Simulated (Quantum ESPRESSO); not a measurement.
## TbO2: parallel and opposed starts

Does TbO2 prefer parallel or opposed moments, or none?

Program: Quantum ESPRESSO 7.5. Level of theory: PBE with U = 4.8 eV on Tb f (atomic projectors); plane waves with SSSP 1.3 efficiency PBE potentials, no spin-orbit coupling. Results are calculated unless marked as measured.

## 1. Starting point

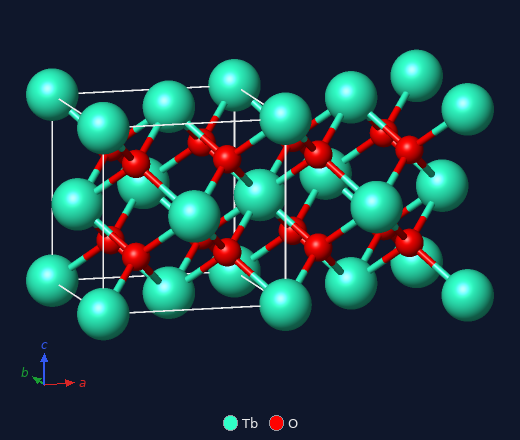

The cell as given, slightly off an axis (terbium teal, oxygen red). 2×1×1 cells are drawn. This picture shows the conventional cell, with its axes. Some periodic images of atoms are drawn too.

The cell comes from the Crystallography Open Database.

## 2. Run 1, typed as ferro +

The signs are those of the starting moments on the seeded atoms, the atoms that are given a moment.

File pw.in:

```
&CONTROL
  calculation = 'scf'
  prefix = 'pwscf'
  outdir = './tmp'
  pseudo_dir = './pseudo'
  disk_io = 'nowf'
  tprnfor = .true.
  tstress = .true.
/
&SYSTEM
  ibrav = 0
  celldm(1) = 8
  nat = 3
  ntyp = 2
  ecutwfc = 55
  ecutrho = 440
  nbnd = 26
  occupations = 'smearing'
  smearing = 'fd'
  degauss = 0.00734986
  nspin = 2
  starting_magnetization(1) = 0.3158
  starting_magnetization(2) = 0
/
&ELECTRONS
  conv_thr = 6d-09
  electron_maxstep = 150
  mixing_beta = 0.3
/
ATOMIC_SPECIES
Tb    158.9254 Tb.paw.z_19.atompaw.wentzcovitch.v1.2.upf
O      15.9990 O.pbe-n-kjpaw_psl.0.1.UPF
CELL_PARAMETERS alat
   0.0000000000000    0.6165231481592    0.6165231481592
   0.6165231481592    0.0000000000000    0.6165231481592
   0.6165231481592    0.6165231481592    0.0000000000000
ATOMIC_POSITIONS crystal
Tb      0.0000000000    0.0000000000    0.0000000000
O       0.2500000000    0.2500000000    0.2500000000
O       0.7500000000    0.7500000000    0.7500000000
K_POINTS automatic
8 8 8 0 0 0
HUBBARD {atomic}
U Tb-4f 4.8000
```

Started as:

```sh
OMP_NUM_THREADS=1 mpirun -n 2 pw.x -nk 2 -in pw.in > pw.out
```

The program printed:

```text
Program PWSCF v.7.5 starts

     file Tb.paw.z_19.atompaw.wentzcovitch.v1.2.upf: wavefunction(s)  6S 0P 5D 0D 4F 0F renormalized
     file O.pbe-n-kjpaw_psl.0.1.UPF: wavefunction(s)  2P renormalized
     Message from routine setup:
     using ibrav=0 with symmetry is DISCOURAGED, use correct ibrav instead

     K-points division:     npool     =       2
     Subspace diagonalization in iterative solution of the eigenvalue problem:

     G-vector sticks info
     --------------------
     sticks:   dense  smooth     PW     G-vecs:    dense   smooth      PW
     Sum        1483     745    223                37461    13323    2229

     Using Slab Decomposition

     bravais-lattice index     =            0
     lattice parameter (alat)  =       8.0000  a.u.
     unit-cell volume          =     239.9651 (a.u.)^3
     number of atoms/cell      =            3
     number of atomic types    =            2
     number of electrons       =        31.00
     number of Kohn-Sham states=           26
     kinetic-energy cutoff     =      55.0000  Ry
     charge density cutoff     =     440.0000  Ry
     scf convergence threshold =      6.0E-09
     mixing beta               =       0.3000
     number of iterations used =            8  plain     mixing
     Exchange-correlation= SLA  PW   PBX  PBC
                           (   1   4   3   4   0   0   0)
     Hubbard projectors: atomic
     Hubbard parameters of DFT+U (Dudarev formulation) in eV:
     U(Tb-4f) =  4.8000

     Internal variables: lda_plus_u =T, lda_plus_u_kind = 0

     Internal variables: orbital_resolved =F, hub_pot_fix =F, apply_U = F

     celldm(1)=   8.000000  celldm(2)=   0.000000  celldm(3)=   0.000000
     celldm(4)=   0.000000  celldm(5)=   0.000000  celldm(6)=   0.000000

     crystal axes: (cart. coord. in units of alat)
               a(1) = (   0.000000   0.616523   0.616523 )
               a(2) = (   0.616523   0.000000   0.616523 )
               a(3) = (   0.616523   0.616523   0.000000 )

     reciprocal axes: (cart. coord. in units 2 pi/alat)
               b(1) = ( -0.811000  0.811000  0.811000 )
               b(2) = (  0.811000 -0.811000  0.811000 )
               b(3) = (  0.811000  0.811000 -0.811000 )

     PseudoPot. # 1 for Tb read from file:
     Tb.paw.z_19.atompaw.wentzcovitch.v1.2.upf
     Pseudo is Projector augmented-wave + core cor, Zval = 19.0
     Generated using ATOMPAW code
     Shape of augmentation charge: BESSEL
     Using radial grid of 1111 points,  8 beta functions with:
                l(1) =   0
                l(2) =   0
                l(3) =   1
                l(4) =   1
                l(5) =   2
                l(6) =   2
                l(7) =   3
                l(8) =   3
     Q(r) pseudized with 0 coefficients

     PseudoPot. # 2 for O  read from file:
     O.pbe-n-kjpaw_psl.0.1.UPF
     Pseudo is Projector augmented-wave + core cor, Zval =  6.0
     Generated using "atomic" code by A. Dal Corso  v.5.0.99 svn rev. 10869
     Shape of augmentation charge: BESSEL
     Using radial grid of 1095 points,  4 beta functions with:
                l(1) =   0
                l(2) =   0
                l(3) =   1
                l(4) =   1
     Q(r) pseudized with 0 coefficients

     atomic species   valence    mass     pseudopotential
     Tb               19.00   158.92540     Tb( 1.00)
     O                 6.00    15.99900     O ( 1.00)

     Starting magnetic structure
     atomic species   magnetization
     Tb              0.316
     O               0.000

     48 Sym. Ops., with inversion, found

   Cartesian axes

     site n.     atom                  positions (alat units)
         1        Tb     tau(   1) = (   0.0000000   0.0000000   0.0000000  )
         2        O      tau(   2) = (   0.3082616   0.3082616   0.3082616  )
         3        O      tau(   3) = (   0.9247847   0.9247847   0.9247847  )

     number of k points=    29  Fermi-Dirac smearing, width (Ry)=  0.0073
                       cart. coord. in units 2pi/alat
        k(    1) = (   0.0000000   0.0000000   0.0000000), wk =   0.0019531
        k(    2) = (   0.1013749   0.1013749  -0.1013749), wk =   0.0156250
        k(    3) = (   0.2027499   0.2027499  -0.2027499), wk =   0.0156250
        k(    4) = (   0.3041248   0.3041248  -0.3041248), wk =   0.0156250
        k(    5) = (  -0.4054998  -0.4054998   0.4054998), wk =   0.0078125
        [... 24 further k-points ...]

     Dense  grid:    37461 G-vectors     FFT dimensions: (  48,  48,  48)

     Smooth grid:    13323 G-vectors     FFT dimensions: (  36,  36,  36)

     Generating pointlists ...
     new r_m :   0.2202 (alat units)  1.7620 (a.u.) for type    1
     new r_m :   0.2202 (alat units)  1.7620 (a.u.) for type    2

     Initial potential from superposition of free atoms

     starting charge      30.9956, renormalised to      31.0000

     STARTING HUBBARD OCCUPATIONS:

     =================== HUBBARD OCCUPATIONS ===================
     ------------------------ ATOM    1 ------------------------
     Tr[ns(  1)] (up, down, total) =   7.00000  1.00000  8.00000
     Atomic magnetic moment for atom   1 =   6.00000
     [... lines left out ...]
     Number of occupied Hubbard levels =    8.0000

     Atomic wfc used for Hubbard projectors are NOT orthogonalized

     Starting wfcs are   40 randomized atomic wfcs
     Checking if some PAW data can be deallocated...

     Self-consistent Calculation

     iteration #  1     ecut=    55.00 Ry     beta= 0.30
     Davidson diagonalization with overlap
     ethr =  1.00E-02,  avg # of iterations =  6.2

     =================== HUBBARD OCCUPATIONS ===================
     ------------------------ ATOM    1 ------------------------
     Tr[ns(  1)] (up, down, total) =   7.00246  0.09449  7.09694
     Atomic magnetic moment for atom   1 =   6.90797
     [... lines left out ...]
     Number of occupied Hubbard levels =    7.0969

     total energy              =    -811.78349291 Ry
     estimated scf accuracy    <       2.19019302 Ry

     total magnetization       =     7.00 Bohr mag/cell
     absolute magnetization    =     7.13 Bohr mag/cell

     iteration #  2     ecut=    55.00 Ry     beta= 0.30
     Davidson diagonalization with overlap
     ethr =  7.07E-03,  avg # of iterations =  1.5

     total energy              =    -809.66564047 Ry
     estimated scf accuracy    <      19.55989207 Ry

     total magnetization       =     1.58 Bohr mag/cell
     absolute magnetization    =     1.58 Bohr mag/cell

     iteration #  3     ecut=    55.00 Ry     beta= 0.30
     Davidson diagonalization with overlap
     ethr =  7.07E-03,  avg # of iterations =  1.7

     total energy              =    -812.47463448 Ry
     estimated scf accuracy    <       1.15435565 Ry

     total magnetization       =     7.00 Bohr mag/cell
     absolute magnetization    =     7.12 Bohr mag/cell

     [... further iterations left out ...]

     iteration # 27     ecut=    55.00 Ry     beta= 0.30
     Davidson diagonalization with overlap
     ethr =  7.21E-09,  avg # of iterations =  1.0

     total energy              =    -812.38586434 Ry
     estimated scf accuracy    <       0.00000764 Ry

     total magnetization       =     6.67 Bohr mag/cell
     absolute magnetization    =     6.67 Bohr mag/cell

     iteration # 28     ecut=    55.00 Ry     beta= 0.30
     Davidson diagonalization with overlap
     ethr =  7.21E-09,  avg # of iterations =  2.1

     total energy              =    -812.38586566 Ry
     estimated scf accuracy    <       0.00000016 Ry

     total magnetization       =     6.67 Bohr mag/cell
     absolute magnetization    =     6.67 Bohr mag/cell

     iteration # 29     ecut=    55.00 Ry     beta= 0.30
     Davidson diagonalization with overlap
     ethr =  5.11E-10,  avg # of iterations =  2.7

     total energy              =    -812.38586591 Ry
     estimated scf accuracy    <       0.00000087 Ry

     total magnetization       =     6.67 Bohr mag/cell
     absolute magnetization    =     6.67 Bohr mag/cell

     iteration # 30     ecut=    55.00 Ry     beta= 0.30
     Davidson diagonalization with overlap
     ethr =  5.11E-10,  avg # of iterations =  2.1

     Magnetic moment per site  (integrated on atomic sphere of radius R)
     atom   1 (R=0.220)  charge= 14.6668  magn=  6.2791
     atom   2 (R=0.220)  charge=  6.0816  magn=  0.1357
     atom   3 (R=0.220)  charge=  6.0816  magn=  0.1357

     End of self-consistent calculation

     =================== HUBBARD OCCUPATIONS ===================
     ------------------------ ATOM    1 ------------------------
     Tr[ns(  1)] (up, down, total) =   6.99741  0.77768  7.77509
     Atomic magnetic moment for atom   1 =   6.21973
     [... lines left out ...]
     Number of occupied Hubbard levels =    7.7751

     [... lines left out ...]
     the Fermi energy is    12.8156 ev

!    total energy              =    -812.38586615 Ry
     total all-electron energy =     -1030.079651 Ry
     estimated scf accuracy    <          2.9E-09 Ry
     smearing contrib. (-TS)   =      -0.00481467 Ry
     internal energy E=F+TS    =    -812.38105147 Ry

     The total energy is F=E-TS. E is the sum of the following terms:
     one-electron contribution =    -112.67099776 Ry
     hartree contribution      =      80.67032557 Ry
     xc contribution           =     -40.98551331 Ry
     ewald contribution        =    -246.27915993 Ry
     Hubbard energy            =       0.07043958 Ry
     one-center paw contrib.   =    -493.18614562 Ry

     total magnetization       =     6.67 Bohr mag/cell
     absolute magnetization    =     6.67 Bohr mag/cell

     convergence has been achieved in  30 iterations

     Forces acting on atoms (cartesian axes, Ry/au):

     atom    1 type  1   force =     0.00000000    0.00000000    0.00000000
     atom    2 type  2   force =     0.00000000   -0.00000000    0.00000000
     atom    3 type  2   force =    -0.00000000    0.00000000   -0.00000000

     Total force =     0.000000     Total SCF correction =     0.000000

     Computing stress (Cartesian axis) and pressure

          total   stress  (Ry/bohr**3)                   (kbar)     P=      190.64
   0.00129593  -0.00000000  -0.00000000          190.64       -0.00       -0.00
  -0.00000000   0.00129593   0.00000000           -0.00      190.64        0.00
  -0.00000000  -0.00000000   0.00129593           -0.00       -0.00      190.64

=------------------------------------------------------------------------------=
   JOB DONE.
=------------------------------------------------------------------------------=
```

The job ended after 2.3 min (2 MPI ranks of Arm Neoverse V1, shared host; peak memory 0.55 GiB).

Spin moment in the atom's sphere by atom:

```tsv
atom	spin moment in the atom's sphere (μB)
Tb1	6.28
O2	0.14
O3	0.14
```

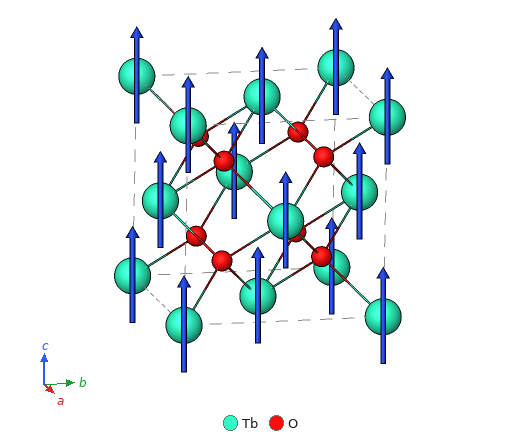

Spin moment in the atom's sphere as arrows, the longest 6.28 μB. Up and down stand for the sign. Arrows give size and sign along the axis of quantisation, drawn up and down the page. Some periodic images of atoms are drawn too.

This step gave:

```yaml
smearing_term_ts: 0.06551 eV
pressure: 19.06 GPa
magnetization: 6.668 μB
absolute_magnetization: 6.668 μB
final_state: ferromagnetic
```

(Part 1 of 2 ends here.)

[Logs and program files are shortened in this print: banners, set-up blocks, solver, clock and traceback lines can be left out without a mark of their own.]

[Logs are printed without paths, hosts, clocks, repeated set-up lines and the standing remarks that a program may print on its own settings, such as how far it seeks lower states.]

[Hosts, paths, dates, database ids (printed as entryN), source tags and the programs' standing remarks are cut or masked in the printed files.]

[Where a cell is said to come from a database of computed structures, the database is the Materials Project.]
